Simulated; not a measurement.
**Magnetic state of GaNi3 from several starts**

A self-consistent run ends on one state, which hangs on the start. Several orders of GaNi3 are therefore started and their energies compared.

Program: an electronic-structure code. Level of theory: PBEsol; plane-wave spin-polarised DFT, collinear, default PAW files, self-consistent single point. Results are calculated unless marked as measured.

## 1. Set-up

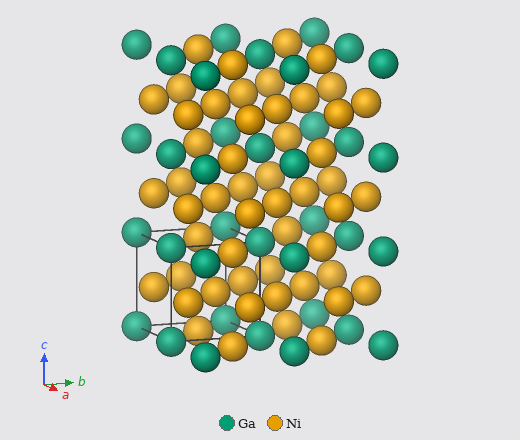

The starting structure, seen slightly off an axis (gallium teal, nickel orange). 2×2×3 cells are drawn. Some periodic images of atoms are drawn too.

Structure file:

```cif
data_structure
_symmetry_space_group_name_H-M 'P 1'
_symmetry_Int_Tables_number 1
_cell_length_a 3.5365
_cell_length_b 3.5365
_cell_length_c 3.5365
_cell_angle_alpha 90.000
_cell_angle_beta 90.000
_cell_angle_gamma 90.000
_cell_volume 44.23
loop_
_atom_site_label
_atom_site_type_symbol
_atom_site_fract_x
_atom_site_fract_y
_atom_site_fract_z
_atom_site_occupancy
Ga1 Ga 0.00000 0.00000 0.00000 1
Ni2 Ni 0.50000 0.00000 0.50000 1
Ni3 Ni 0.00000 0.50000 0.50000 1
Ni4 Ni 0.50000 0.50000 0.00000 1
```

## 2. Start 1: ferro +++

The first start has every moment pointing the same way.

input.yaml reads:

```yaml
crystal:
  lattice:
    - [3.5365384233, 0.0, 0.0]
    - [0.0, 3.5365384233, 0.0]
    - [0.0, 0.0, 3.5365384233]
  atoms:
    - { symbol: Ga, position: [0.0, 0.0, 0.0] }
    - { symbol: Ni, position: [0.5, 0.0, 0.5], spin: 1.0 }
    - { symbol: Ni, position: [0.0, 0.5, 0.5], spin: 1.0 }
    - { symbol: Ni, position: [0.5, 0.5, 0.0], spin: 1.0 }
magnetization:
  spin_polarized: true
kpoints:
  mp_grid: { grid: [10, 10, 10] }
hamiltonian:
  xc: pbesol
scf:
  occupations: { method: fermi_dirac, width: 0.1 }
  lower_state_search: "off"
checkpoint:
  write: ground.run
  compress: false
  write_wavefunctions: false
  write_every: 100000
```

Started as:

```sh
dft run input.yaml --threads 2 --pin off --max-ram 5120MiB --backend cpu --events-out ev --progress --plain --runs-dir out
```

Numbers of over 12 decimals in the logs are rounded to 6 here.

Log:

```text
Engine: dft, aarch64-unknown-linux-gnu
Pseudopotentials: kind: paw
Pseudopotential: Ga, paw, valence charge 13, recommended cutoff 420 eV (normal), Ga.paw
Pseudopotential: Ni, paw, valence charge 18, recommended cutoff 420 eV (normal), Ni.paw
Functional definition: PBEsol
  exchange = pbesol_x
  correlation = pbesol_c
Crystal: 4 atoms, lattice volume = 44.232 Å³
Basis set: ecut = 420 eV, 847 PW (Γ)
Bands: 42, of which v1, the nominal top of the filled ones, is band 34 counted from 1 (33 counted from 0)
Symmetry: 48 space group operations
Space group: Pm-3m (ITA 221), of the structure as read, at distance tolerance 3.5e-5 Å
Magnetic group: BNS 221.92 (UNI 1594), of the structure as read, at distance tolerance 3.5e-5 Å
k-points: 56 of 1000
Non-local potential: Ga, projectors of the file, l = 0: 2, l = 1: 2, l = 2: 3, l = 3: 1
Non-local potential: Ni, projectors of the file, l = 0: 3, l = 1: 2, l = 2: 3, l = 3: 1
PAW form: soft (Blöchl's): semilocal exchange-correlation on the pseudo side does not see the compensation charge
PAW frozen core: Ga, regenerated for the run's functional, and the local potential with it (the file was generated under x = pbe(κ = 0.804, μ = 0.219515), c = pbe(β = 0.066725))
PAW frozen core: Ni, regenerated for the run's functional, and the local potential with it (the file was generated under x = pbe(κ = 0.804, μ = 0.219515), c = pbe(β = 0.066725))
PAW one-centre angular grid: Ga, 590 points (default); XC on 64 Gauss nodes
PAW one-centre angular grid: Ni, 590 points (default); XC on 64 Gauss nodes
Initial density: superposition of atomic densities (chi_scale 0.1, normalization cell)
Starting moments: Σ|m| = 3 μB on 3 of 4 sites
Initial wavefunctions: pseudopotential atomic-orbital guess
Functional: x = pbesol(κ = 0.804, μ = 0.123457), c = pbesol(β = 0.046)
SCF iter   1: F=—  HF=-21159.815126 eV  |F-HF|=—  |Δ(HF+E_count)|=         —  Δρ=1.01e-1 (↑3.88e-2 ↓1.01e-1)  dr2=2.91e0  dr2_m=1.75e0  M=1.013 μB ∫|m|=1.238 μB  β_m=0.30  ethr=3.10e-3  ⟨swp⟩=5.5  Hψ=15393  notcnv=0  defer=64
preconditioner: auto → Kerker (q_TF=auto, 2.924 Å⁻¹)  [metal: Δε(μ)=0.006 eV  Ē_g=11.802 eV  σ=0.100 eV  W_gap=0.02  n_scr=18 (ndim 8)  ℏωp=36.6 eV  f_vac=0.000  D(μ)=3.29/eV (n_scr^D=32)]
spin=Collinear: Kerker preconditioning applied to the charge; magnetization (m = ρ↑ − ρ↓) channel mixes plain (no charge-response kernel on spin).
SCF iter   2: F=—  HF=-21159.612422 eV  |F-HF|=—  |Δ(HF+E_count)|=   2.03e-1  Δρ=5.34e-2 (↑4.48e-2 ↓5.34e-2)  dr2=7.61e-1  dr2_m=8.74e-1  M=1.013 μB ∫|m|=1.238 μB  β_m=0.30  ethr=3.10e-3  ⟨swp⟩=2.4  Hψ=7230  notcnv=0  defer=210
SCF iter   3: F=—  HF=-21159.525327 eV  |F-HF|=—  |Δ(HF+E_count)|=   8.71e-2  Δρ=4.33e-2 (↑3.18e-2 ↓4.33e-2)  dr2=4.57e-1  dr2_m=5.22e-1  M=0.950 μB ∫|m|=1.167 μB  β_m=0.30  ethr=1.14e-3  ⟨swp⟩=2.0  Hψ=5116  notcnv=0  defer=210
SCF iter   4: F=—  HF=-21159.383011 eV  |F-HF|=—  |Δ(HF+E_count)|=   1.42e-1  Δρ=3.16e-2 (↑3.16e-2 ↓2.02e-2)  dr2=3.32e-2  dr2_m=2.67e-1  M=0.947 μB ∫|m|=1.157 μB  β_m=0.30  ethr=6.83e-4  ⟨swp⟩=2.9  Hψ=7928  notcnv=0  defer=210
SCF iter   5: F=—  HF=-21159.411211 eV  |F-HF|=—  |Δ(HF+E_count)|=   2.82e-2  Δρ=2.46e-2 (↑2.46e-2 ↓1.66e-2)  dr2=1.84e-2  dr2_m=1.70e-1  M=0.900 μB ∫|m|=1.103 μB  β_m=0.30  ethr=4.96e-5  ⟨swp⟩=2.1  Hψ=8182  notcnv=0  defer=199
SCF iter   6: F=—  HF=-21159.431685 eV  |F-HF|=—  |Δ(HF+E_count)|=   2.05e-2  Δρ=1.84e-2 (↑1.84e-2 ↓1.46e-2)  dr2=6.75e-3  dr2_m=1.10e-1  M=0.859 μB ∫|m|=1.058 μB  β_m=0.30  ethr=2.74e-5  ⟨swp⟩=2.0  Hψ=7574  notcnv=0  defer=199
SCF iter   7: F=—  HF=-21159.436970 eV  |F-HF|=—  |Δ(HF+E_count)|=   5.28e-3  Δρ=1.40e-2 (↑1.40e-2 ↓1.36e-2)  dr2=5.62e-4  dr2_m=7.67e-2  M=0.817 μB ∫|m|=1.009 μB  β_m=0.30  ethr=1.01e-5  ⟨swp⟩=1.8  Hψ=5698  notcnv=0  defer=199
SCF iter   8: F=—  HF=-21159.441751 eV  |F-HF|=—  |Δ(HF+E_count)|=   4.78e-3  Δρ=1.17e-2 (↑1.14e-2 ↓1.17e-2)  dr2=8.94e-5  dr2_m=5.42e-2  M=0.782 μB ∫|m|=0.967 μB  β_m=0.30  ethr=8.39e-7  ⟨swp⟩=2.0  Hψ=7124  notcnv=0  defer=197
SCF iter   9: F=—  HF=-21159.445269 eV  |F-HF|=—  |Δ(HF+E_count)|=   3.52e-3  Δρ=1.04e-2 (↑9.23e-3 ↓1.04e-2)  dr2=4.44e-4  dr2_m=3.92e-2  M=0.751 μB ∫|m|=0.928 μB  β_m=0.30  ethr=1.33e-7  ⟨swp⟩=2.0  Hψ=7837  notcnv=0  defer=197
Mixer restart at iter 9: flushing history
spin-set hold released at iteration 9 (site moments contracting): the magnetisation degrees of freedom join the quasi-Newton model from the next iteration; the mixer history was flushed
[...]
SCF iter  19: F=—  HF=-21159.457256 eV  |F-HF|=—  |Δ(HF+E_count)|=   1.57e-5  Δρ=6.35e-5 (↑6.19e-5 ↓6.35e-5)  dr2=3.02e-8  dr2_m=1.59e-6  M=0.124 μB ∫|m|=0.147 μB  β_m=0.76  ethr=1.49e-10  ⟨swp⟩=1.9  Hψ=17370  notcnv=0
SCF iter  20: F=—  HF=-21159.457266 eV  |F-HF|=—  |Δ(HF+E_count)|=   9.79e-6  Δρ=4.67e-5 (↑2.73e-5 ↓4.67e-5)  dr2=9.11e-8  dr2_m=5.48e-7  M=0.087 μB ∫|m|=0.103 μB  β_m=0.98  ethr=4.51e-11  ⟨swp⟩=4.2  Hψ=16656  notcnv=0
SCF iter  21: F=—  HF=-21159.457271 eV  |F-HF|=—  |Δ(HF+E_count)|=   5.30e-6  Δρ=2.39e-5 (↑1.24e-5 ↓2.39e-5)  dr2=3.74e-8  dr2_m=1.31e-7  M=0.050 μB ∫|m|=0.059 μB  β_m=0.99  ethr=4.51e-11  ⟨swp⟩=4.1  Hψ=16657  notcnv=0
iter 22 did not close the SCF: its close was put off for a magnetic moment that had not settled (scf_convergence_deferred on its scf_iter line)
SCF iter  22: F=-21159.457273 eV  HF=-21159.457273 eV  |F-HF|=4.78e-8  |Δ(HF+E_count)|=   2.11e-6  Δρ=1.19e-5 (↑1.19e-5 ↓2.58e-6)  dr2=5.29e-8  dr2_m=9.54e-9  M=0.015 μB ∫|m|=0.017 μB  β_m=0.99  ethr=4.51e-11  ⟨swp⟩=4.1  Hψ=16633  notcnv=0
iter 23 did not close the SCF: its close was put off for a magnetic moment that had not settled (scf_convergence_deferred on its scf_iter line)
SCF iter  23: F=-21159.457273 eV  HF=-21159.457273 eV  |F-HF|=2.70e-9  |Δ(HF+E_count)|=   5.68e-8  Δρ=5.30e-6 (↑2.28e-6 ↓5.30e-6)  dr2=3.14e-9  dr2_m=5.48e-9  M=0.012 μB ∫|m|=0.014 μB  β_m=0.97  ethr=4.51e-11  ⟨swp⟩=1.3  Hψ=14029  notcnv=0
iter 24 did not close the SCF: its close was put off for a magnetic moment that had not settled (scf_convergence_deferred on its scf_iter line)
SCF iter  24: F=-21159.457274 eV  HF=-21159.457274 eV  |F-HF|=1.63e-9  |Δ(HF+E_count)|=   1.12e-7  Δρ=2.30e-6 (↑2.30e-6 ↓4.23e-7)  dr2=1.80e-9  dr2_m=4.54e-10  M=0.003 μB ∫|m|=0.004 μB  β_m=0.99  ethr=4.68e-12  ⟨swp⟩=1.2  Hψ=17631  notcnv=0
SCF iter  25: F=-21159.457274 eV  HF=-21159.457274 eV  |F-HF|=4.73e-11  |Δ(HF+E_count)|=   9.95e-9  Δρ=3.21e-7 (↑1.21e-7 ↓3.21e-7)  dr2=5.16e-11  dr2_m=6.80e-12  M=0.000 μB ∫|m|=0.001 μB  ethr=2.69e-12  ⟨swp⟩=1.8  Hψ=17092  notcnv=0
SCF 1 converged in 25 iterations: F = -21159.457274 eV  dr2 = 5.16e-11
  greatest PAW one-centre occupation: 1.001 electrons in one spin orbital (limit 2), on the Ni atom at site 3 (counted from 0), in its partial waves of l = 1
SCF converged after 25 iterations
Magnetization: 0.0004 μB (33.5002 up, 33.4998 down)
Absolute magnetization: 0.0005 μB (∫|ρ↑−ρ↓|, with the PAW one-centre terms)
Spin contamination: 0.0000 ħ² per cell (⟨S²⟩ above its minimum at these occupations)
Per-site moments (μB) at R_I (Å): [(-7.540330532346584e-6, 1.031543), (0.000162267, 1.031543), (0.000162267, 1.031543), (0.000162267, 1.031543)]
Free energy (F): -21159.457274 eV
Harris-Foulkes:  -21159.457274 eV  (|F-HF|=4.73e-11)
Internal energy: -21159.306168 eV  (E = F + TS)
E sigma→0 (E₀):  -21159.381721 eV
Entropy (-TS):   -0.151106 eV (-37.776 meV/atom)
Fermi energy:    17.574875 eV
--- Per-component energies (eV) ---
  E_band       = -800.402778
  E_kinetic    = 971.438548
  E_local      = -11962.466247  (includes V_loc(G=0)·N_el)
  E_nonlocal   = 2339.410322
  E_hartree    = 5114.959492
  E_xc         = -324.668333
  E_vxc        = -389.716307  (∫ρ·V_xc dr)
  E_paw        = -6738.239389  (= ΣΔE_a)
  E_vpaw       = -1988.988601  (= ΣTr[D̂ρ^β])
  E_aug_tail   = 0.001236  (compensation charges beyond the density's cutoff)
  E_ewald      = -10561.196642
  E_core_change = 1.454844  (= ΣΔE_core)
  E_smearing   = -0.151106  (= −TS)
  E_closure    = 0.000000  (closes the sum)
  Σ components = -21159.457274   (vs F -21159.457274, Δ=0.00e0)
```

Wall time 15 s (2 threads of Arm Neoverse V1, shared host); peak memory 0.42 GiB.

The column dr2 measures how far the density is from self-consistency, as an energy; F and HF (Harris–Foulkes) agree once it is small.

Site moment by atom:

```csv
atom,site moment (μB)
Ga1,0.0000
Ni2,0.0002
Ni3,0.0002
Ni4,0.0002
```

The run ends non-magnetic by the rule used here (no moment over 0.15 μB; the largest is 0.000).

## 3. Order 2, typed as antiferro q=(1/2,1/2,1/2) +−+−+−

Wavevectors q are in fractions of the reciprocal vectors of the first cell as typed.

Opposed moments come next; the k mesh has the same density, so that energies compare.

The cell is doubled to 8 atoms to hold this order.

input.yaml, the sections that differ from step 2:

```yaml
crystal:
  lattice:
    - [7.0730768466, 0.0, 0.0]
    - [3.5365384233, 3.5365384233, 0.0]
    - [3.5365384233, 0.0, 3.5365384233]
  atoms:
    - { symbol: Ga, position: [0.0, 0.0, 0.0] }
    - { symbol: Ga, position: [0.5, 0.0, 0.0] }
    - { symbol: Ni, position: [0.0, 0.0, 0.5], spin: 1.0 }
    - { symbol: Ni, position: [0.5, 0.0, 0.5], spin: -1.0 }
    - { symbol: Ni, position: [0.5, 0.5, 0.5], spin: 1.0 }
    - { symbol: Ni, position: [0.0, 0.5, 0.5], spin: -1.0 }
    - { symbol: Ni, position: [0.0, 0.5, 0.0], spin: 1.0 }
    - { symbol: Ni, position: [0.5, 0.5, 0.0], spin: -1.0 }
kpoints:
  mp_grid: { grid: [5, 10, 10] }
# magnetization, hamiltonian, scf, checkpoint: as in step 2
```

Log:

```text
[...]
Crystal: 8 atoms, lattice volume = 88.464 Å³
Basis set: ecut = 420 eV, 1759 PW (Γ)
Bands: 84, of which v1, the nominal top of the filled ones, is band 67 counted from 1 (66 counted from 0)
Symmetry: 12 space group operations
[...]
k-points: 58 of 500
[...]
Starting moments: Σ|m| = 6 μB on 6 of 8 sites
Starting magnetic order: antiferromagnet; a translation exchanges its spin sublattices: spin-degenerate at every k-point
[...]
SCF iter   1: F=—  HF=-42319.560070 eV  |F-HF|=—  |Δ(HF+E_count)|=         —  Δρ=7.74e-2 (↑7.74e-2 ↓7.74e-2)  dr2=6.15e0  dr2_m=3.53e0  M=0.000 μB ∫|m|=2.368 μB  β_m=0.30  ethr=3.10e-3  ⟨swp⟩=4.9  Hψ=14990  notcnv=0  defer=250
[...]
SCF iter  20: F=-42318.914551 eV  HF=-42318.914551 eV  |F-HF|=9.24e-10  |Δ(HF+E_count)|=   1.44e-9  Δρ=8.57e-7 (↑8.57e-7 ↓8.57e-7)  dr2=9.63e-10  dr2_m=9.21e-11  M=0.000 μB ∫|m|=0.000 μB  ethr=8.07e-12  ⟨swp⟩=1.7  Hψ=9869  notcnv=0
WARN: the starting moments were not kept: the SCF closed with an absolute magnetisation of 1.3e-5 μB, where they sum to 6 μB in size (6 sites). That is at most 0.1 of that sum. Measured as dr2_m measures the in/out step, that magnetisation stands 4.7e-11 eV from none, at or under the dr2_threshold of 1.0e-7 eV: it is no larger than a step whose dr2_m would equal this threshold. The system may hold no moment; this SCF [...]
SCF 1 converged in 20 iterations: F = -42318.914551 eV  dr2 = 9.63e-10
[...]
SCF converged after 20 iterations
Magnetization: 0.0000 μB (67.0000 up, 67.0000 down)
Absolute magnetization: 0.0000 μB (∫|ρ↑−ρ↓|, with the PAW one-centre terms)
[...]
Per-site moments (μB) at R_I (Å): [(1.1393897502704964e-7, 1.031543), (-1.1393897502704964e-7, 1.031543), (5.315571931399768e-7, 1.031543), (-5.315571931399768e-7, 1.031543), (5.315571929657195e-7, 1.031543), (-5.315571929657195e-7, 1.031543), (5.315571931620626e-7, 1.031543), (-5.315571931620626e-7, 1.031543)]
Free energy (F): -42318.914551 eV
[...]
Internal energy: -42318.612340 eV  (E = F + TS)
E sigma→0 (E₀):  -42318.763446 eV
Entropy (-TS):   -0.302211 eV (-37.776 meV/atom)
Fermi energy:    17.574885 eV
[...]
```

Elapsed: 30 s, on 2 threads; peak memory 0.77 GiB.

The site moment vanishes on all atoms.

The run ends non-magnetic by the rule used here (no moment over 0.15 μB; the largest is 0.000).

## 4. Results

```
lowest state found        : non-magnetic
starts that kept a moment : 0 of 2
```

**Reading.** None of the 2 starts keeps a moment, so these runs find no magnetism at this level; orders in larger cells may still exist. The runs' energies spread over under 0.001 meV an atom.

What this leaves open: Only free energies at a smearing of 0.1 eV are compared; with states at the Fermi level the differences shift at zero width. Only 1 distinct end states were reached, which is no proof of the ground state: further patterns and wavevectors are not in the ranking. The cell is a computed entry of a database, at its computed volume; whether it is the phase that this substance takes at low temperature was not checked, so the results belong to this structure alone. The program's own search for lower states was off in the run that this rests on.

[Logs and program files are shortened in this print: banners, set-up blocks, solver, clock and traceback lines can be left out without a mark of their own.]

[Logs are printed without paths, hosts, clocks, repeated set-up lines and the standing remarks that a program may print on its own settings, such as how far it seeks lower states.]

[Hosts, paths, dates, database ids (printed as entryN), source tags and the programs' standing remarks are cut or masked in the printed files.]

[Where a cell is said to come from a database of computed structures, the database is the Materials Project.]
